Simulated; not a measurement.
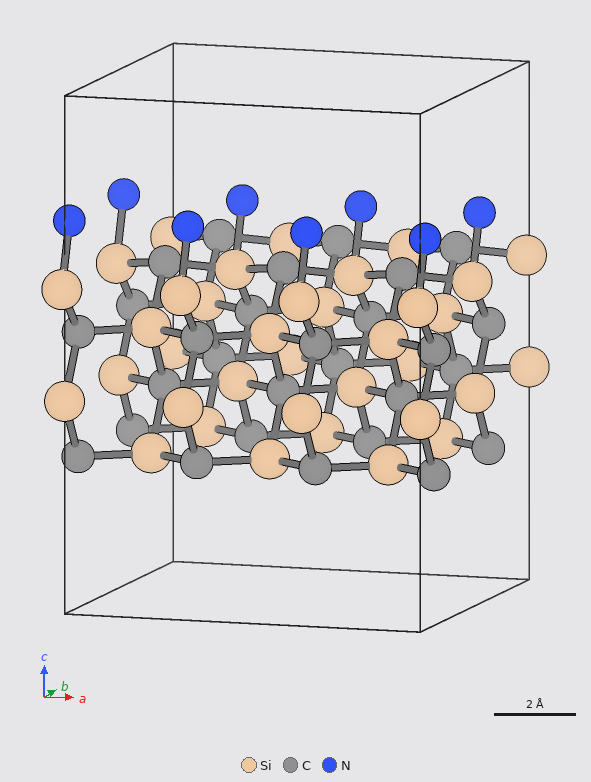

The structure as given in the input (ball-and-stick view of the 3 × 2 repeat of the cell, with the vacuum cut short, seen slightly off an axis).

## Geometry relaxation, with input and output: Si₄C₄N (part 1 of 3)

The run: geometry relaxation of Si₄C₄N (slab, 9 atoms in the cell). Method and program: DFT PBE, scalar-relativistic, plane waves, PAW, PAW set soft_1, spin-polarised.

The structure derives from an entry of the Crystallography Open Database. The input holds or restrains some coordinates. Figures and captions count atoms from 1; the log counts them from 0 in places.

### Log
```
Engine: dft, x86_64-unknown-linux-gnu
Pseudopotentials: kind: paw
Pseudopotential: Si, paw, valence charge 4, recommended cutoff 420 eV (normal), [file]
Pseudopotential: C, paw, valence charge 4, recommended cutoff 420 eV (normal), [file]
Pseudopotential: N, paw, valence charge 5, recommended cutoff 420 eV (normal), [file]
Functional definition: PBE
  parameter kappa = 0.804
  parameter beta = 0.06672455060314922
  exchange = pbe_x(kappa = kappa, mu = beta*pi^2/3)
  correlation = pbe_c(beta = beta)
Crystal: 9 atoms, lattice volume = 273.047 Å³
Basis set: ecut = 420 eV, 5299 PW (Γ), exchange–correlation on 48×60×270 points (8 copies of the dense FFT grid, shifted against one another)
Bands: 29, of which v1, the nominal top of the filled ones, is band 19 counted from 1 (18 counted from 0)
Symmetry: 2 space group operations
k-points: 20 of 54 (time reversal used)
Non-local potential: Si, projectors of the file, l = 0: 2, l = 1: 2, l = 2: 1
Non-local potential: C, projectors of the file, l = 0: 2, l = 1: 2, l = 2: 1
Non-local potential: N, projectors of the file, l = 0: 2, l = 1: 2, l = 2: 1
PAW form: soft (Blöchl's): semilocal exchange-correlation on the pseudo side does not see the compensation charge
PAW one-centre angular grid: Si, 110 points (default); XC on 64 Gauss nodes
PAW one-centre angular grid: C, 110 points (default); XC on 64 Gauss nodes
PAW one-centre angular grid: N, 110 points (default); XC on 64 Gauss nodes
Initial density: superposition of atomic densities (neutral atoms: chi_scale 0, normalization atom)
Starting moments: Σ|m| = 3 μB on 1 of 9 sites
Initial wavefunctions: pseudopotential atomic-orbital guess
Functional: x = pbe(κ = 0.804, μ = 0.2195149727645171), c = pbe(β = 0.06672455060314922)
SCF iter   1: F=—  HF=-3930.857330 eV  |F-HF|=—  |Δ(HF+E_count)|=         —  Δρ=4.56e-2 (↑4.56e-2 ↓4.30e-2)  dr2=3.26e1  dr2_m=1.06e-1  M=3.000 μB ∫|m|=3.003 μB  β_m=0.30  ethr=3.10e-3  p=0.000 e·Å  D=1.40e-6 V/Å  ΔV_dip=-0.00 eV  dr2_dipole=4.62e-3  V_vac-E_F(+/−)=8.89/8.89 eV  ⟨swp⟩=10.1  Hψ=8653  notcnv=0  defer=24
efield: sawtooth ramp at fractional position 0.8285 (placed from the atoms, in the widest stretch of the axis that holds none; the zero of the levels goes with the place), width 0.0400; the density the first Hamiltonian is built on has a dipole p = 0.000 e·Å; the dipole correction subtracts the counter field D = 1.40e-6 V/Å, which shifts the + side's vacuum level by -0.00 eV against the − side's; the planar-averaged density in the ramp window peaks in size at 1.0e-6 e/Å³
preconditioner: auto → Resta (q_TF=auto, 1.955 Å⁻¹)  ε∞=2.3  [insulator: Δε(μ)=0.611 eV  Ē_g=11.850 eV  σ=0.050 eV  W_gap=1.00  n_scr=30 (ndim 8)  ℏωp=13.7 eV  f_vac=0.538  D(μ)=0.00/eV (n_scr^D=0)  ε∞_Penn≈2.3  vacuum switching on, ρ_ref=1.0e-2 e/Å³]
spin=Collinear: Resta preconditioning applied to the charge; magnetization (m = ρ↑ − ρ↓) channel mixes plain (no charge-response kernel on spin).
SCF iter   2: F=—  HF=-3924.210720 eV  |F-HF|=—  |Δ(HF+E_count)|=    6.65e0  Δρ=3.88e-2 (↑1.98e-2 ↓3.88e-2)  dr2=2.02e1  dr2_m=8.51e-1  M=1.876 μB ∫|m|=2.033 μB  β_m=0.30  ethr=3.10e-3  p=-0.012 e·Å  D=-7.75e-3 V/Å  ΔV_dip=0.16 eV  dr2_dipole=7.94e0  V_vac-E_F(+/−)=6.99/6.83 eV  ⟨swp⟩=4.9  Hψ=3241  notcnv=0  defer=221  κ⁻¹=1.0e0(r=1)
SCF iter   3: F=—  HF=-3926.080002 eV  |F-HF|=—  |Δ(HF+E_count)|=    1.87e0  Δρ=2.77e-2 (↑2.77e-2 ↓2.60e-2)  dr2=8.38e1  dr2_m=1.00e-1  M=2.792 μB ∫|m|=2.825 μB  β_m=0.30  ethr=3.10e-3  p=-0.374 e·Å  D=-2.48e-1 V/Å  ΔV_dip=5.00 eV  dr2_dipole=3.77e1  V_vac-E_F(+/−)=8.80/3.81 eV  ⟨swp⟩=5.2  Hψ=3171  notcnv=0  defer=188  κ⁻¹=8.8e-2(r=2)
SCF iter   4: F=—  HF=-3923.002482 eV  |F-HF|=—  |Δ(HF+E_count)|=    3.08e0  Δρ=1.30e-2 (↑1.25e-2 ↓1.30e-2)  dr2=1.45e0  dr2_m=1.13e-1  M=2.262 μB ∫|m|=2.376 μB  β_m=0.30  ethr=3.10e-3  p=-0.147 e·Å  D=-9.75e-2 V/Å  ΔV_dip=1.96 eV  dr2_dipole=1.24e-2  V_vac-E_F(+/−)=7.87/5.90 eV  ⟨swp⟩=3.9  Hψ=2238  notcnv=0  defer=214  κ⁻¹=3.4e-3(r=3)
SCF iter   5: F=—  HF=-3922.804725 eV  |F-HF|=—  |Δ(HF+E_count)|=   1.98e-1  Δρ=1.03e-2 (↑8.83e-3 ↓1.03e-2)  dr2=2.72e-1  dr2_m=1.32e-1  M=2.107 μB ∫|m|=2.287 μB  β_m=0.30  ethr=3.10e-3  p=-0.181 e·Å  D=-1.20e-1 V/Å  ΔV_dip=2.42 eV  dr2_dipole=5.56e-3  V_vac-E_F(+/−)=7.64/5.21 eV  ⟨swp⟩=3.8  Hψ=2246  notcnv=0  defer=213  κ⁻¹=5.3e-4(r=4)
SCF iter   6: F=—  HF=-3922.825645 eV  |F-HF|=—  |Δ(HF+E_count)|=   2.09e-2  Δρ=8.84e-3 (↑6.14e-3 ↓8.84e-3)  dr2=2.32e-1  dr2_m=1.09e-1  M=1.981 μB ∫|m|=2.205 μB  β_m=0.30  ethr=7.36e-4  p=-0.179 e·Å  D=-1.18e-1 V/Å  ΔV_dip=2.38 eV  dr2_dipole=8.43e-2  V_vac-E_F(+/−)=7.66/5.27 eV  ⟨swp⟩=2.6  Hψ=1606  notcnv=0  defer=214  κ⁻¹=1.2e-4(r=5)
SCF iter   7: F=—  HF=-3922.856758 eV  |F-HF|=—  |Δ(HF+E_count)|=   3.11e-2  Δρ=5.15e-3 (↑5.15e-3 ↓2.93e-3)  dr2=1.05e-1  dr2_m=3.66e-2  M=2.080 μB ∫|m|=2.311 μB  β_m=1.00  ethr=6.28e-4  p=-0.204 e·Å  D=-1.35e-1 V/Å  ΔV_dip=2.73 eV  dr2_dipole=3.07e-2  V_vac-E_F(+/−)=7.82/5.09 eV  ⟨swp⟩=1.7  Hψ=1159  notcnv=0  defer=213  κ⁻¹=1.7e-5(r=6)
SCF iter   8: F=—  HF=-3922.920809 eV  |F-HF|=—  |Δ(HF+E_count)|=   6.41e-2  Δρ=6.71e-3 (↑4.08e-3 ↓6.71e-3)  dr2=2.04e-1  dr2_m=5.23e-2  M=1.638 μB ∫|m|=2.144 μB  β_m=0.30  ethr=2.83e-4  p=-0.201 e·Å  D=-1.33e-1 V/Å  ΔV_dip=2.68 eV  dr2_dipole=2.89e-2  V_vac-E_F(+/−)=7.75/5.08 eV  ⟨swp⟩=2.8  Hψ=1743  notcnv=0  defer=213  κ⁻¹=1.7e-5(r=7)
SCF iter   9: F=—  HF=-3922.939452 eV  |F-HF|=—  |Δ(HF+E_count)|=   1.86e-2  Δρ=6.12e-3 (↑3.69e-3 ↓6.12e-3)  dr2=2.09e-1  dr2_m=3.98e-2  M=1.540 μB ∫|m|=2.112 μB  β_m=0.30  ethr=2.83e-4  p=-0.202 e·Å  D=-1.34e-1 V/Å  ΔV_dip=2.69 eV  dr2_dipole=5.37e-2  V_vac-E_F(+/−)=7.78/5.09 eV  ⟨swp⟩=1.0  Hψ=1144  notcnv=0  defer=213  κ⁻¹=2.3e-6(r=8)
SCF iter  10: F=—  HF=-3922.959492 eV  |F-HF|=—  |Δ(HF+E_count)|=   2.00e-2  Δρ=5.93e-3 (↑3.91e-3 ↓5.93e-3)  dr2=2.46e-1  dr2_m=3.29e-2  M=1.419 μB ∫|m|=2.086 μB  β_m=1.20  ethr=2.83e-4  p=-0.202 e·Å  D=-1.34e-1 V/Å  ΔV_dip=2.70 eV  dr2_dipole=5.97e-2  V_vac-E_F(+/−)=7.79/5.09 eV  ⟨swp⟩=1.0  Hψ=988  notcnv=0  defer=213
Mixer restart at iter 10: flushing history
spin-set hold released at iteration 10 (site moments contracting): the magnetisation degrees of freedom join the quasi-Newton model from the next iteration; the mixer history was flushed
SCF iter  11: F=—  HF=-3923.056093 eV  |F-HF|=—  |Δ(HF+E_count)|=   9.66e-2  Δρ=1.03e-2 (↑1.03e-2 ↓3.25e-3)  dr2=2.39e0  dr2_m=4.59e-2  M=1.231 μB ∫|m|=1.957 μB  β_m=1.20  ethr=2.83e-4  p=-0.262 e·Å  D=-1.73e-1 V/Å  ΔV_dip=3.49 eV  dr2_dipole=1.03e0  V_vac-E_F(+/−)=8.20/4.70 eV  ⟨swp⟩=3.4  Hψ=2006  notcnv=0  defer=213  κ⁻¹=1.0e0(r=1)
density mixer auto → broyden: no gap read (density of states about μ 1.09 of a free-electron gas's, 30 screened modes)
SCF iter  12: F=—  HF=-3922.968803 eV  |F-HF|=—  |Δ(HF+E_count)|=   8.73e-2  Δρ=2.95e-3 (↑2.77e-3 ↓2.95e-3)  dr2=5.85e-2  dr2_m=7.03e-3  M=1.164 μB ∫|m|=2.109 μB  β_m=1.20  ethr=2.83e-4  p=-0.214 e·Å  D=-1.42e-1 V/Å  ΔV_dip=2.86 eV  dr2_dipole=1.85e-2  V_vac-E_F(+/−)=7.98/5.12 eV  ⟨swp⟩=3.2  Hψ=1756  notcnv=0  defer=206  κ⁻¹=5.2e-3(r=2)
SCF iter  13: F=—  HF=-3922.979048 eV  |F-HF|=—  |Δ(HF+E_count)|=   1.02e-2  Δρ=2.23e-3 (↑2.23e-3 ↓2.23e-3)  dr2=2.69e-2  dr2_m=5.69e-3  M=1.045 μB ∫|m|=2.254 μB  β_m=1.20  ethr=1.58e-4  p=-0.225 e·Å  D=-1.49e-1 V/Å  ΔV_dip=3.00 eV  dr2_dipole=5.97e-3  V_vac-E_F(+/−)=8.05/5.05 eV  ⟨swp⟩=2.7  Hψ=1631  notcnv=0  defer=206  κ⁻¹=1.1e-3(r=3)
SCF iter  14: F=—  HF=-3922.996123 eV  |F-HF|=—  |Δ(HF+E_count)|=   1.71e-2  Δρ=1.96e-3 (↑1.96e-3 ↓9.78e-4)  dr2=4.35e-2  dr2_m=2.40e-3  M=1.004 μB ∫|m|=2.455 μB  β_m=1.20  ethr=7.26e-5  p=-0.233 e·Å  D=-1.55e-1 V/Å  ΔV_dip=3.11 eV  dr2_dipole=1.45e-2  V_vac-E_F(+/−)=8.10/4.98 eV  ⟨swp⟩=2.1  Hψ=1823  notcnv=0  defer=206  κ⁻¹=5.7e-4(r=4)
SCF iter  15: F=—  HF=-3922.998930 eV  |F-HF|=—  |Δ(HF+E_count)|=   2.81e-3  Δρ=1.31e-3 (↑1.31e-3 ↓8.73e-4)  dr2=1.65e-2  dr2_m=1.13e-3  M=1.008 μB ∫|m|=2.487 μB  β_m=1.20  ethr=7.26e-5  p=-0.237 e·Å  D=-1.57e-1 V/Å  ΔV_dip=3.16 eV  dr2_dipole=5.28e-3  V_vac-E_F(+/−)=8.13/4.97 eV  ⟨swp⟩=1.6  Hψ=1185  notcnv=0  defer=206  κ⁻¹=1.4e-4(r=5)
SCF iter  16: F=—  HF=-3923.002064 eV  |F-HF|=—  |Δ(HF+E_count)|=   3.13e-3  Δρ=5.02e-4 (↑4.26e-4 ↓5.02e-4)  dr2=1.67e-3  dr2_m=1.63e-4  M=1.004 μB ∫|m|=2.618 μB  β_m=1.20  ethr=4.46e-5  p=-0.247 e·Å  D=-1.64e-1 V/Å  ΔV_dip=3.29 eV  dr2_dipole=1.23e-6  V_vac-E_F(+/−)=8.20/4.90 eV  ⟨swp⟩=2.8  Hψ=1947  notcnv=0  defer=206  κ⁻¹=2.4e-5(r=6)
SCF iter  17: F=—  HF=-3923.002906 eV  |F-HF|=—  |Δ(HF+E_count)|=   8.42e-4  Δρ=1.97e-4 (↑1.70e-4 ↓1.97e-4)  dr2=3.86e-4  dr2_m=1.33e-5  M=1.007 μB ∫|m|=2.590 μB  β_m=1.20  ethr=4.51e-6  p=-0.246 e·Å  D=-1.63e-1 V/Å  ΔV_dip=3.29 eV  dr2_dipole=2.66e-5  V_vac-E_F(+/−)=8.20/4.92 eV  ⟨swp⟩=2.4  Hψ=1972  notcnv=0  defer=205  κ⁻¹=2.4e-5(r=7)
SCF iter  18: F=—  HF=-3923.003181 eV  |F-HF|=—  |Δ(HF+E_count)|=   2.75e-4  Δρ=8.86e-5 (↑8.54e-5 ↓8.86e-5)  dr2=5.76e-5  dr2_m=8.29e-6  M=1.007 μB ∫|m|=2.582 μB  β_m=1.20  ethr=1.04e-6  p=-0.247 e·Å  D=-1.63e-1 V/Å  ΔV_dip=3.29 eV  dr2_dipole=1.06e-5  V_vac-E_F(+/−)=8.21/4.92 eV  ⟨swp⟩=2.3  Hψ=1678  notcnv=0  defer=205  κ⁻¹=4.3e-6(r=8)
SCF iter  19: F=—  HF=-3923.003231 eV  |F-HF|=—  |Δ(HF+E_count)|=   4.97e-5  Δρ=4.88e-5 (↑4.88e-5 ↓4.48e-5)  dr2=1.31e-5  dr2_m=2.72e-6  M=1.006 μB ∫|m|=2.582 μB  β_m=1.20  ethr=4.22e-8  p=-0.247 e·Å  D=-1.64e-1 V/Å  ΔV_dip=3.30 eV  dr2_dipole=1.65e-6  V_vac-E_F(+/−)=8.21/4.91 eV  ⟨swp⟩=19.8  Hψ=9995  notcnv=0  κ⁻¹=1.5e-6(r=8)
SCF iter  20: F=-3923.003245 eV  HF=-3923.003249 eV  |F-HF|=4.73e-6  |Δ(HF+E_count)|=   1.87e-5  Δρ=2.69e-5 (↑2.69e-5 ↓1.79e-5)  dr2=8.10e-6  dr2_m=1.49e-7  M=1.007 μB ∫|m|=2.576 μB  ethr=3.54e-8  p=-0.247 e·Å  D=-1.64e-1 V/Å  ΔV_dip=3.30 eV  dr2_dipole=1.79e-6  V_vac-E_F(+/−)=8.21/4.91 eV  ⟨swp⟩=8.3  Hψ=5537  notcnv=0
SCF 1 converged in 20 iterations: F = -3923.003245 eV  dr2 = 8.10e-6
  greatest PAW one-centre occupation: 0.856 electrons in one spin orbital (limit 2), on the N atom at site 8 (counted from 0), in its partial waves of l = 0
relax step   1: F+E_penalty+E_count = -3923.00324470 eV  Δ(F+E_penalty+E_count) = +0.000e0 eV  max|allowed force component| = 1.025e0 eV/Å  Δτ_max = 0.0000 Å  (20 SCF iters, dr2 threshold 1.56e-5 eV, accepted)
Initial density: handed on by an earlier stage of this run
Starting moments: Σ|m| = 3 μB on 1 of 9 sites; this step starts from the density that it was given
Initial wavefunctions: those handed on with the density
iter 1 solved again at ethr=8.69e-5 eV; its pass at ethr=3.10e-3 eV (dr2=3.21e-2 eV) is discarded
```

Time and hardware: a run of the PBE relaxation behind this (9 atoms in its input) took 29 s on 2 threads of AMD EPYC 9R45 (Zen 5), with a peak memory of 0.69 GiB. Command: `dft run input.yaml --threads 2 --pin off --max-ram 6144MiB --backend cpu --events-out ev --progress --plain --runs-dir out`. The host was shared with other jobs. The program was a development build.
